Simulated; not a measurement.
# C₆H₄Ge: single points with varied inputs, part 2 of 2

Gaussian basis; the settings change from run to run. The steps go on from the part before.

## Step 6: B3LYP5/cc-pVTZ

Options: high accuracy, the search for lower states set to off.

File in.yaml:

```yaml
crystal:
  periodic: [false, false, false]
  atoms:
    - {symbol: C, position_ang: [0.479364, -2.605336, 1.287090]}
    - {symbol: C, position_ang: [0.383421, -1.444732, 0.981941]}
    - {symbol: Ge, position_ang: [0.244710, 0.388995, 0.528720]}
    - {symbol: C, position_ang: [1.260221, 0.716019, -1.036200]}
    - {symbol: C, position_ang: [1.915524, 0.936593, -2.021716]}
    - {symbol: C, position_ang: [-1.570617, 0.803506, 0.182395]}
    - {symbol: C, position_ang: [-2.723777, 1.080428, -0.024617]}
    - {symbol: H, position_ang: [0.562356, -3.634324, 1.552808]}
    - {symbol: H, position_ang: [0.766301, 1.251090, 1.678771]}
    - {symbol: H, position_ang: [2.492968, 1.128615, -2.896925]}
    - {symbol: H, position_ang: [-3.744972, 1.322247, -0.211665]}
basis:
  gaussian: {orbitals: cc-pVTZ}
hamiltonian: {xc: {name: B3LYP5}}
accuracy: high
scf: {lower_state_search: off}
```

The run is started by

```console
dft run in.yaml --threads 4 --pin off --events-out ev --progress --plain --max-ram 11315MiB
```

Log (excerpt; [...] marks lines left out):

```text
Functional definition: B3LYP5
  name "B3LYP5"
  cite "Stephens, Devlin, Chabalowski & Frisch, J. Phys. Chem. 98, 11623 (1994) doi:10.1021/j100096a001"
  cite "Becke, Phys. Rev. A 38, 3098 (1988) doi:10.1103/PhysRevA.38.3098"
  cite "Lee, Yang & Parr, Phys. Rev. B 37, 785 (1988) doi:10.1103/PhysRevB.37.785"
  cite "Vosko, Wilk & Nusair, Can. J. Phys. 58, 1200 (1980) doi:10.1139/p80-159"
[...]
4449 factors; integrals over basis functions are off by at most 2.4e-8 eV
[...]
mean field -62796.81160032 eV, -2307.7402611040 hartree, gradient 7.7e-8 eV, S^2 0.000000; 0 other end points of the search recorded, 0 dependent functions left out
reference -62796.81165282 eV, -2307.7402630334 hartree; 36, 36 occupied and 243, 243 virtual orbitals, 4449 factors
Total energy: -62796.81165282 eV, -2307.7402630334 hartree
Checks for a lower state left out: stability, starts, cluster_reference, orbital_swaps, neighbouring_geometries, increment
```

Run time: 15 s. Hardware: 4 threads of Intel Xeon Platinum 8259CL at 2.50GHz, shared host; peak memory 1.9 GiB.

## Step 7: B97M-V/def2-mTZVP

Set apart from the defaults: relativity set to none.

Changes to in.yaml since step 6:

```diff
@@ -15,5 +15,4 @@
 basis:
-  gaussian: {orbitals: cc-pVTZ}
-hamiltonian: {xc: {name: B3LYP5}}
-accuracy: high
-scf: {lower_state_search: off}
+  gaussian: {orbitals: def2-mTZVP}
+hamiltonian: {xc: {name: B97M-V}, pseudopotentials: {relativity: none}}
+output: {forces: true}
```

Launched as before.

Log (excerpt; [...] marks lines left out):

```text
Functional definition: B97M-V
  name "B97M-V"
  cite "Mardirossian & Head-Gordon, J. Chem. Phys. 142, 074111 (2015) doi:10.1063/1.4907719"
  cite "Becke, J. Chem. Phys. 107, 8554 (1997) doi:10.1063/1.475007"
  cite "Vydrov & Van Voorhis, J. Chem. Phys. 133, 244103 (2010) doi:10.1063/1.3521275"
  # Of w^i u^j: cxij and so on, Table III.
[...]
  gx(w, u) = cx00 + cx01*u + cx02*u^2 + (cx10 + cx11*u)*w
  gss(w, u) = css00 + css02*u^2 + css10*w + (css32*w^3 + css42*w^4)*u^2
  gos(w, u) = cos00 + cos01*u + cos03*u^3 + cos10*w + cos32*w^3*u^2
[...]
      + integral(e_c_pw_mod_opposite_spin*gos(b97_w_opposite, b97_u_opposite)) + vv10(b, c)
1623 factors; their error is unknown
[...]
mean field -62790.83978026 eV, -2307.5208007648 hartree, gradient 2.0e-5 eV, S^2 0.000000; 0 other end points of the search recorded, 0 dependent functions left out
[...]
Atom 1 at     0.383421    -1.444732     0.981941 Å, force     0.000981     0.025687     0.000761 eV/Å
Atom 2 at     0.244710     0.388995     0.528720 Å, force    -0.015267    -0.026064    -0.033736 eV/Å
Atom 3 at     1.260221     0.716019    -1.036200 Å, force    -0.008194     0.000956     0.023852 eV/Å
Atom 4 at     1.915524     0.936593    -2.021716 Å, force     0.164343     0.058525    -0.239261 eV/Å
Atom 5 at    -1.570617     0.803506     0.182395 Å, force     0.022953    -0.000079     0.010388 eV/Å
Atom 6 at    -2.723777     1.080428    -0.024617 Å, force    -0.283215     0.072403    -0.046576 eV/Å
Atom 7 at     0.562356    -3.634324     1.552808 Å, force    -0.018830     0.218690    -0.059047 eV/Å
Atom 8 at     0.766301     1.251090     1.678771 Å, force     0.018373     0.030525     0.040199 eV/Å
Atom 9 at     2.492968     1.128615    -2.896925 Å, force    -0.124387    -0.043105     0.185216 eV/Å
Atom 10 at    -3.744972     1.322247    -0.211665 Å, force     0.217405    -0.053860     0.038080 eV/Å
Dipole moment:    -0.025765    -0.042456    -0.057001 e Å
```

Run time: 5.5 s. Hardware: 4 threads of Intel Xeon Platinum 8259CL at 2.50GHz, shared host.

Largest force 0.296 eV/Å, dipole 0.36 D.

## Step 8: BLYP/cc-pVDZ

Set apart from the defaults: a grid of angular degree 47, a point charge of 2.00 e beside it, D3(BJ) with three-body dispersion.

Changes to in.yaml since step 7:

```diff
@@ -15,4 +15,3 @@
 basis:
-  gaussian: {orbitals: def2-mTZVP}
-hamiltonian: {xc: {name: B97M-V}, pseudopotentials: {relativity: none}}
-output: {forces: true}
+  gaussian: {orbitals: cc-pVDZ, final_grid: {core_spheres: 20, valence_spheres: 16, degree: 47}, point_charges: [{charge: 2.00, position_ang: [6.101, -0.817, 0.267]}]}
+hamiltonian: {xc: {name: BLYP}, dispersion: d3bjatm}
```

Launched as before.

Log:

```text
Functional definition: BLYP
  name "BLYP"
  cite "Becke, Phys. Rev. A 38, 3098 (1988) doi:10.1103/PhysRevA.38.3098"
  cite "Lee, Yang & Parr, Phys. Rev. B 37, 785 (1988) doi:10.1103/PhysRevB.37.785"
  parameter beta = 0.0042
  parameter a = 0.04918
  parameter b = 0.132
  parameter c = 0.2533
  parameter d = 0.349
  exchange = b88_x(beta = beta)
  correlation = lyp_c(a = a, b = b, c = c, d = d)
1687 factors; their error is unknown
mean field evaluation 1: about -62782.7213 eV, gradient 7.3e1 eV
mean field evaluation 2: about -62767.7239 eV, gradient 1.0e2 eV
mean field evaluation 4: about -62797.2608 eV, gradient 2.0e1 eV
mean field evaluation 8: about -62798.2072 eV, gradient 8.9e-2 eV
mean field evaluation 16: about -62798.1721 eV, gradient 3.6e-5 eV
mean field -62798.17211986 eV, -2307.7902592751 hartree, gradient 3.6e-5 eV, S^2 0.000000; 0 other end points of the search recorded, 0 dependent functions left out
reference -62798.17253383 eV, -2307.7902744883 hartree; 36, 36 occupied and 95, 95 virtual orbitals, 1687 factors
Total energy: -62798.75764023 eV, -2307.8117767517 hartree
```

Wall time 1.9 s (4 threads of Intel Xeon Platinum 8259CL at 2.50GHz, shared host).

## Step 9: BHLYP/ANO-RCC-VTZP

Options: atoms shaken by 0.08 Å, D4 dispersion.

File in.yaml:

```yaml
crystal:
  periodic: [false, false, false]
  atoms:
    - {symbol: C, position_ang: [0.341125, -2.503314, 1.312996]}
    - {symbol: C, position_ang: [0.379477, -1.479092, 1.037853]}
    - {symbol: Ge, position_ang: [0.348962, 0.399378, 0.534447]}
    - {symbol: C, position_ang: [1.170848, 0.768436, -0.959141]}
    - {symbol: C, position_ang: [1.835607, 0.952094, -2.035675]}
    - {symbol: C, position_ang: [-1.533334, 0.761466, 0.128064]}
    - {symbol: C, position_ang: [-2.637335, 1.002344, 0.034283]}
    - {symbol: H, position_ang: [0.466884, -3.717655, 1.700559]}
    - {symbol: H, position_ang: [0.700435, 1.238309, 1.713290]}
    - {symbol: H, position_ang: [2.663744, 1.192462, -2.982610]}
    - {symbol: H, position_ang: [-3.774701, 1.242755, -0.219447]}
basis:
  gaussian: {orbitals: ANO-RCC-VTZP}
hamiltonian: {xc: {name: BHLYP}, dispersion: d4}
```

Launched as before.

Log:

```text
Functional definition: BHLYP
  name "BHLYP"
  cite "Becke, J. Chem. Phys. 98, 1372 (1993) doi:10.1063/1.464304"
  cite "Becke, Phys. Rev. A 38, 3098 (1988) doi:10.1103/PhysRevA.38.3098"
  cite "Lee, Yang & Parr, Phys. Rev. B 37, 785 (1988) doi:10.1103/PhysRevB.37.785"
  parameter a = 0.5
  exchange = (1 - a)*b88_x + a*exact_x
  correlation = lyp_c
2278 factors; their error is unknown
mean field evaluation 1: about -63377.5487 eV, gradient 7.2e1 eV
mean field evaluation 2: about -63379.6339 eV, gradient 6.5e1 eV
mean field evaluation 4: about -63388.8403 eV, gradient 6.2e0 eV
mean field evaluation 8: about -63388.9272 eV, gradient 2.3e-1 eV
mean field evaluation 16: about -63389.3571 eV, gradient 2.1e-4 eV
mean field -63389.35706402 eV, -2329.5159052532 hartree, gradient 3.5e-5 eV, S^2 0.000000; 0 other end points of the search recorded, 0 dependent functions left out
reference -63389.35730647 eV, -2329.5159141632 hartree; 36, 36 occupied and 243, 243 virtual orbitals, 2278 factors
Total energy: -63389.72585929 eV, -2329.5294582296 hartree
Relativity: scalar
```

Wall time 9.5 s (4 threads of Intel Xeon Platinum 8259CL at 2.50GHz, shared host); peak memory 0.99 GiB.

## Step 10: wB97X/pcseg-2

Options: high accuracy.

File in.yaml:

```yaml
crystal:
  periodic: [false, false, false]
  atoms:
    - {symbol: C, position_ang: [0.479364, -2.605336, 1.287090]}
    - {symbol: C, position_ang: [0.383421, -1.444732, 0.981941]}
    - {symbol: Ge, position_ang: [0.244710, 0.388995, 0.528720]}
    - {symbol: C, position_ang: [1.260221, 0.716019, -1.036200]}
    - {symbol: C, position_ang: [1.915524, 0.936593, -2.021716]}
    - {symbol: C, position_ang: [-1.570617, 0.803506, 0.182395]}
    - {symbol: C, position_ang: [-2.723777, 1.080428, -0.024617]}
    - {symbol: H, position_ang: [0.562356, -3.634324, 1.552808]}
    - {symbol: H, position_ang: [0.766301, 1.251090, 1.678771]}
    - {symbol: H, position_ang: [2.492968, 1.128615, -2.896925]}
    - {symbol: H, position_ang: [-3.744972, 1.322247, -0.211665]}
basis:
  gaussian: {orbitals: pcseg-2}
hamiltonian: {xc: {name: wB97X}}
accuracy: high
output: {forces: true}
```

Launched as before.

Log (excerpt; [...] marks lines left out):

```text
Functional definition: wB97X
  name "wB97X"
  cite "Chai & Head-Gordon, J. Chem. Phys. 128, 084106 (2008) doi:10.1063/1.2834918"
  cite "Becke, J. Chem. Phys. 107, 8554 (1997) doi:10.1063/1.475007"
[...]
  # The coefficients of nought are those of the uniform gas.
[...]
      + exact_x_lr(omega)
[...]
      + integral(e_c_pw_opposite_spin*poly(b97_u_opposite, 1, cos1, cos2, cos3, cos4))
4555 factors; integrals over basis functions are off by at most 6.9e-8 eV
616 factors; integrals over basis functions are off by at most 2.2e-9 eV
[...]
mean field -62802.27644906 eV, -2307.9410905910 hartree, gradient 6.2e-8 eV, S^2 0.000000; 0 other end points of the search recorded, 0 dependent functions left out
[...]
reference -62802.27644443 eV, -2307.9410904210 hartree; 36, 36 occupied and 243, 243 virtual orbitals, 4555 factors
Total energy: -62802.27644443 eV, -2307.9410904210 hartree
[...]
Atom 1 at     0.383421    -1.444732     0.981941 Å, force     0.051235    -0.578281     0.160206 eV/Å
Atom 2 at     0.244710     0.388995     0.528720 Å, force     0.066122     0.109373     0.145704 eV/Å
Atom 3 at     1.260221     0.716019    -1.036200 Å, force     0.332805     0.115806    -0.488740 eV/Å
Atom 4 at     1.915524     0.936593    -2.021716 Å, force    -0.259907    -0.088294     0.388856 eV/Å
Atom 5 at    -1.570617     0.803506     0.182395 Å, force    -0.576908     0.144182    -0.097174 eV/Å
Atom 6 at    -2.723777     1.080428    -0.024617 Å, force     0.455910    -0.110790     0.080716 eV/Å
Atom 7 at     0.562356    -3.634324     1.552808 Å, force    -0.002003     0.023137    -0.006138 eV/Å
Atom 8 at     0.766301     1.251090     1.678771 Å, force    -0.038441    -0.063495    -0.085064 eV/Å
Atom 9 at     2.492968     1.128615    -2.896925 Å, force    -0.012863    -0.004499     0.019684 eV/Å
Atom 10 at    -3.744972     1.322247    -0.211665 Å, force     0.022803    -0.005679     0.004332 eV/Å
Dipole moment:    -0.016919    -0.027804    -0.037502 e Å
```

Wall time 47 s (4 threads of Intel Xeon Platinum 8259CL at 2.50GHz, shared host); peak memory 2.7 GiB.

Largest force 0.603 eV/Å, dipole 0.24 D.

## Step 11: The runs in one table

```csv
level,charge,multiplicity,geometry,functions,energy (eV),time
B97M-V/def2-TZVP,0,1,relaxed,258,-62791.617,13 s
revPBE/def2-SVPD,0,1,relaxed,190,-62782.594,8 s
B97/def2-mTZVPP,1,2,shaken,170,-62722.901,26 s
LC-wPBE/def2-TZVPP,0,1,shaken,290,-62788.776,3.6 s
B3LYP5/cc-pVTZ,0,1,relaxed,279,-62796.812,15 s
B97M-V/def2-mTZVP,0,1,relaxed,162,-62790.840,5.5 s
BLYP/cc-pVDZ,0,1,"relaxed, point charge",131,-62798.758,1.9 s
BHLYP/ANO-RCC-VTZP,0,1,shaken,279,-63389.726,9.5 s
wB97X/pcseg-2,0,1,relaxed,279,-62802.276,47 s
```

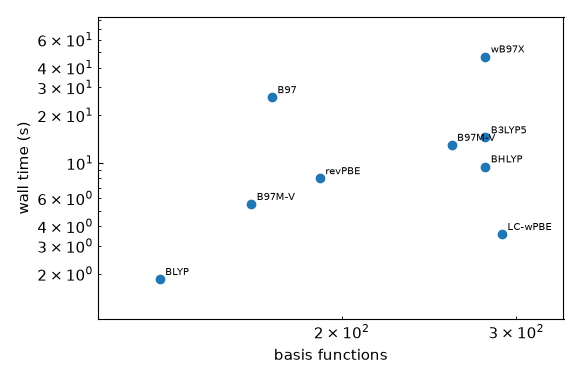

Wall time against the number of basis functions (shared host).

## Step 12: What came out

What follows sums up all 2 parts.

| quantity | value |
| --- | --- |
| runs | 9 |
| quickest | BLYP/cc-pVDZ, 1.9 s |
| slowest | wB97X/pcseg-2, 47 s |
| spread of total energies, same state and geometry | 19.7 eV |
| dipole, same state and geometry | 0.24 to 0.37 D |

In words: wB97X/pcseg-2 took 25 times as long as BLYP/cc-pVDZ. The jobs differ in tasks and options as well as level. The totals spread over 20 eV; they can't be compared across methods or bases. At the PBE0-D4/def2-TZVP geometry and in the same state, the sound runs without point charges leave forces up to 0.60 eV/Å (wB97X/pcseg-2), against 7.0 eV/Å where the atoms were moved.
